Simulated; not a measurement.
# Te on the O site in Al₂O₃: how the atoms around it move

Te on the O site in Al₂O₃, a crystal with space group R3̄c: charge state −1, in a supercell of 80 atoms whose total spin moment was set to 1 μB. The atoms were relaxed with PBEsol.

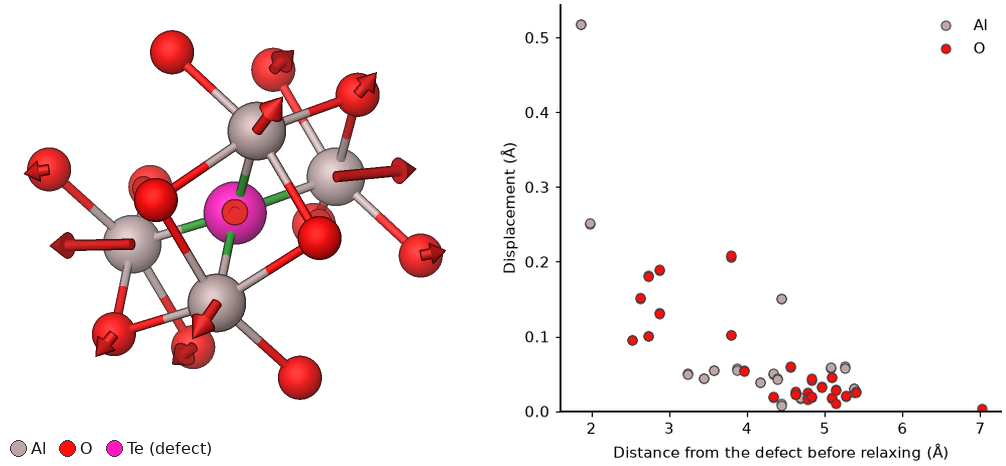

Left: the surroundings of the defect before relaxing, with arrows 3 times as long as the displacements. Right: how far each other atom moves.

The nearest neighbours of the Te atom are four Al. Their distance from it grows from 1.92 to 2.31 Å on average. Te itself leaves the site's centre by 0.21 Å. The largest displacement of another atom is 0.52 Å; beyond 4.8 Å, half the shortest distance between a defect and its periodic image, no atom moves by more than 0.06 Å.

Run time: 1.8 min on 4 threads of Arm Neoverse V1, shared host (relaxation of atoms, PBEsol, spin-polarised, Al32TeO47, 80 atoms, charge -1, k-mesh 1×1×1, cutoff 420 eV).
